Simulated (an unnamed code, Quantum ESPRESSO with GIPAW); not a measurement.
# NaOH: NMR parameters from first principles, part 2 of 2

Wanted: NMR shieldings and quadrupolar couplings for each site of NaOH.

Quantum ESPRESSO with GIPAW; PBE.

So far. Step 3 (Shieldings): In this run the largest span is that of O (site symmetry m), with principal values 251.2, 256.3 and 304.1 ppm. On O the most shielded direction lies along its short bond to H: a field along the bond can't mix the bonding orbital with those across it, so the paramagnetic term is smallest there. On H the most shielded direction lies along its short bond to O.

### Step 4. Quadrupolar couplings

Level of this step: DFT, PBE, plane-wave PAW, default files, scalar-relativistic, field gradients (unnamed code).

23Na, 2H and 17O have a quadrupole moment, which couples to the field gradient and broadens the lines. The gradient is a property of the ground-state density and needs no response; it is taken from a second code that counts the whole PAW charge. C_Q = eQV_zz/h, with Q = 0.104 barn for 23Na, 0.00285783 barn for 2H, -0.02558 barn for 17O.

This step: DFT, PBE, plane-wave PAW, default files (PAW set soft_2), scalar-relativistic, field gradients (unnamed code), on the same atoms.

input.yaml

```yaml
crystal:
  lattice:
    - [3.345, 0.0, 0.0]
    - [0.0, 3.445, 0.0]
    - [-1.2754923347, 0.0, 5.7169518122]
  atoms:
    - { symbol: Na, position: [0.319101334, 0.25, 0.176462274] }
    - { symbol: Na, position: [0.680898666, 0.75, 0.823537726] }
    - { symbol: O, position: [0.166235621, 0.25, 0.7662260818] }
    - { symbol: O, position: [0.833764379, 0.75, 0.2337739182] }
    - { symbol: H, position: [0.0620249609, 0.25, 0.5978172595] }
    - { symbol: H, position: [0.9379750391, 0.75, 0.4021827405] }
kpoints:
  mp_grid: { grid: [5, 5, 3] }
scf:
  occupations: { method: fixed }
hamiltonian:
  xc: pbe
output:
  forces: false
  stress: false
  efg:
    quadrupole_moments_barn: { Na: 0.104, O: -0.02558, H: 0.00285783 }
  write_density: true
  write_potential: true
  elf: true
  volumetric_format: npy
```

Command:

```sh
> dft run input.yaml --threads 2 --pin off --max-ram 4096MiB --backend cpu --events-out ev --progress --plain --runs-dir out
```

The program printed:

```text
[... set-up, SCF cycles and energies left out ...]
--- PAW observables at the nuclei: V_zz in 10²¹ V/m², potentials from the cell's mean, atoms counted from 1 ---
  atom   1  Na V_zz =    +1.643488   η = 0.1522   by run symmetry: allowed   C_q = +4.1329 MHz
  atom   2  Na V_zz =    +1.643488   η = 0.1522   by run symmetry: allowed   C_q = +4.1329 MHz
  atom   3  O  V_zz =   +14.644967   η = 0.0648   by run symmetry: allowed   C_q = -9.0582 MHz
  atom   4  O  V_zz =   +14.644967   η = 0.0648   by run symmetry: allowed   C_q = -9.0582 MHz
  atom   5  H  V_zz =    +4.455965   η = 0.0101   by run symmetry: allowed   C_q = +0.3079 MHz
  atom   6  H  V_zz =    +4.455965   η = 0.0101   by run symmetry: allowed   C_q = +0.3079 MHz
--- Band table (eV; the first three rows and the last of 24) ---
  k-point 0: bands = ["-47.3905", "-47.3767", "-19.4212", "-19.3578", "-19.2809", "-19.2782", "-19.2386", "-19.2303", "-15.5457", "-15.1615", "-3.5938", "-2.0838", "1.2676", "1.5760", "1.6144", "1.6345", "4.6222", "10.1868", "10.2444", "12.7266", "13.4315", "15.5190"]
  k-point 1: bands = ["-47.3904", "-47.3768", "-19.4166", "-19.3673", "-19.2812", "-19.2775", "-19.2383", "-19.2310", "-15.4737", "-15.2274", "-3.3210", "-2.5168", "1.3511", "1.4872", "1.5414", "1.7022", "5.3695", "8.4438", "11.4924", "12.6066", "13.9115", "14.4418"]
  k-point 2: bands = ["-47.3884", "-47.3772", "-19.4176", "-19.3820", "-19.2855", "-19.2744", "-19.2647", "-19.2399", "-15.4486", "-15.1381", "-3.4171", "-2.1913", "0.8171", "0.9694", "1.5818", "1.6144", "5.5088", "10.3694", "10.5456", "12.1628", "13.3340", "13.7464"]
  k-point 23: bands = ["-47.3795", "-47.3781", "-19.3928", "-19.3786", "-19.3372", "-19.3270", "-19.2721", "-19.2668", "-15.2105", "-15.1235", "-2.8144", "-2.4722", "0.3673", "0.4990", "0.7534", "0.8459", "8.7132", "10.1656", "10.5883", "11.6020", "12.2164", "12.3670"]

[the lines on potentials at the nuclei are left out]
```

Run time: 0.95 s. Hardware: 2 threads of Arm Neoverse V2, shared host; peak memory 0.32 GiB; 1.7 s of CPU time.

The same from gipaw.x, job efg, which warns that it leaves out the neighbours' augmentation charge. V_zz in 10²¹ V/m²:

```tsv
site	unnamed code	gipaw.x	η_Q, first	η_Q, second
Na	1.643	1.572	0.15	0.17
O	14.645	14.281	0.06	0.07
H	4.456	5.649	0.01	0.01
```

Among gradients over 0.05 the ratio is farthest from one on H, by 27 %; the first column is used below.

Among nuclei of half-integer spin the second-order effect is largest for 17O on O (spin 5/2, C_Q -9.06 MHz): at 9.4 T it moves the centre of gravity of the MAS line by -167 ppm from δ_iso, and by a quarter of that at twice the field, by δ_Q = −(3/40)(C_Q/ν0)²(1 + η²/3)[I(I+1) − 3/4]/[I²(2I−1)²] × 10⁶ ppm with ν0 = 54.3 MHz.

### Step 5. Sites, surroundings and shifts

Covalently bonded atoms count as neighbours within 1.18 times the sum of their radii. Otherwise a cation's neighbours lie within 1.2 times its shortest bond (1.3 for large cations, each anion's radius taken off where they differ), and an anion's are the cations that count it.

```tsv
site	atom no.	atoms in cell	surroundings	bonds (Å)	σ_iso (ppm)	C_Q (MHz)	η_Q
Na	1	2	NaO5	2.35 to 2.44	522.5	4.13	0.15
O	3	2	hydroxyl; 6 neighbours	0.97 to 2.44	270.5	-9.06	0.06
H	5	2	bound to O	0.972	26.70	0.308	0.01
```

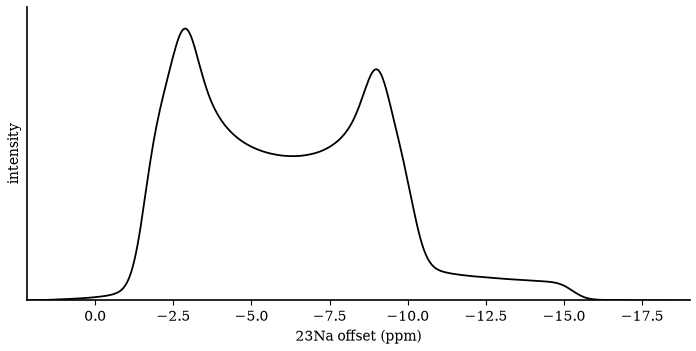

Simulated spectrum: 23Na fast MAS, 23.5 T (264.8 MHz), central transition to second order, lines broadened by 0.8 ppm; the axis counts ppm from the isotropic position of Na, as −Δσ; rigid lattice, with dipolar and J couplings and satellite transitions left out. Most prominent maxima (ppm: height): -2.9: 1.00, -9.0: 0.85.

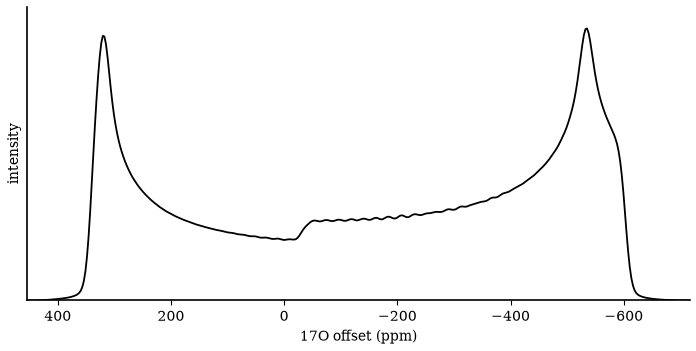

Simulated spectrum: 17O static powder, 9.4 T (54.3 MHz), central transition to second order, lines broadened by 19 ppm; the axis counts ppm from the isotropic position of O, as −Δσ; rigid lattice, with dipolar and J couplings and satellite transitions left out. Most prominent maxima (ppm: height): 320: 0.97, -535: 1.00.

### Step 6. Other settings and structures

Each row names what was changed: another cutoff tests the basis; the other centring of the mesh tests the sampling.

Changes of σ_iso (ppm) against the run above (PBE, cutoffs 75 and 450 Ry, mesh 5×5×3).

```tsv
run	f-sum miss	Na	O	H
cutoffs 55 and 330 Ry (coarse on purpose)	0.022	-2.8	-0.1	-0.02
mesh through Γ	0.016	-1.0	-8.6	-0.05
```

The largest move is -8.6 ppm, on O, from mesh through Γ.

### Step 7. What goes wrong with a poor setting

One more run, with a slip of the kind that is easily made.

scf.in

```
&control
  calculation = 'scf'
  prefix = 'x'
  outdir = './tmp/'
  pseudo_dir = './'
/
&system
  ibrav = 0
  nat = 6
  ntyp = 3
  ecutwfc = 75
  ecutrho = 450
  nbnd = 16
  vdw_corr = 'grimme-d3'
  dftd3_version = 4
/
&electrons
  conv_thr = 1.0d-10
  mixing_beta = 0.7
  electron_maxstep = 100
/
ATOMIC_SPECIES
  Na 22.990 Na.pbe-spn-kjpaw_psl.1.0.0-gipaw.UPF
  O 15.999 O.pbe-n-kjpaw_psl.1.0.0-gipaw.UPF
  H 1.008 H.pbe-kjpaw_psl.1.0.0-gipaw.UPF
CELL_PARAMETERS angstrom
  3.34500000 0.00000000 0.00000000
  0.00000000 3.44500000 0.00000000
  -1.27549233 0.00000000 5.71695181
ATOMIC_POSITIONS cristal
  Na 0.31910133 0.25000000 0.17646227
  Na 0.68089867 0.75000000 0.82353773
  O 0.16623562 0.25000000 0.76622608
  O 0.83376438 0.75000000 0.23377392
  H 0.06202496 0.25000000 0.59781726
  H 0.93797504 0.75000000 0.40218274
K_POINTS automatic
  5 5 3 1 1 1
```

Command:

```sh
> mpirun -np 2 pw.x -nk 2 -in scf.in > scf.out
```

The program printed:

```text
Error in routine read_cards:
     unknown option for ATOMIC_POSITION: ATOMIC_POSITIONS CRISTAL

     stopping ...
```

The program stopped with an error: Error in routine read_cards: unknown option for ATOMIC_POSITION: ATOMIC_POSITIONS CRISTAL. The fault: a misspelt option of a card. 

### Step 8. What came out

```
23Na shielding without shape term : 522.5 ppm
23Na size of C_Q                  : 4.13 MHz
1H shielding without shape term   : 26.70 ppm
2H size of C_Q                    : 0.308 MHz
17O shielding without shape term  : 270.5 ppm
17O size of C_Q                   : 9.06 MHz
```

In words: 23Na has one site (NaO5), with isotropic shielding 522.5 ppm (shape term left out) and C_Q 4.13 MHz. A shift needs a reference, δ = σ_ref − σ, fixed on measured compounds; for 23Na of this kind at this level too few were at hand, or they scattered too widely about a line, so none is given. A finer mesh and a higher cutoff were not carried through on these files; the other centring of the mesh moves shieldings by 8.6 ppm at most, a guide to the sampling error. The cheaper run with cutoffs 55 and 330 Ry is off by 2.8 ppm on Na. Hydrogen's values are less sure: spans of ¹H carry errors of some ppm on PAW files, the bulk susceptibility matters on its narrow scale, and it is treated as a fixed classical nucleus at 0 K. In PBE checks against another PAW code, field gradients made this way came out 2 to 6 % larger on O (three silicas and corundum) and 10 % smaller on Al (corundum alone). This build of gipaw.x prints that it is not audited and that its numbers are no references by themselves. It also reports spline_ps as false although the input sets it; why was not traced. pw.x warned of eigenvalues not converged in some cycles of 1 ground-state run, which then met the threshold. 1 further run of this session failed or came with warnings and is not shown (1 stopped by an error).

[Banner, clock, file and message-heading lines were taken out of the pw.x and gipaw.x logs.]

[Logs are printed without paths, hosts, clocks, repeated set-up lines and the standing remarks that a program may print on its own settings, such as how far it seeks lower states.]

[Hosts, paths, dates, database ids (printed as entryN), source tags and the programs' standing remarks are cut or masked in the printed files.]

[Where no reference line passes its bar on scatter, no shift is given, so a measured shift of this compound may stand uncompared.]

[This study's Quantum ESPRESSO runs used a patched development version (8.0dev).]
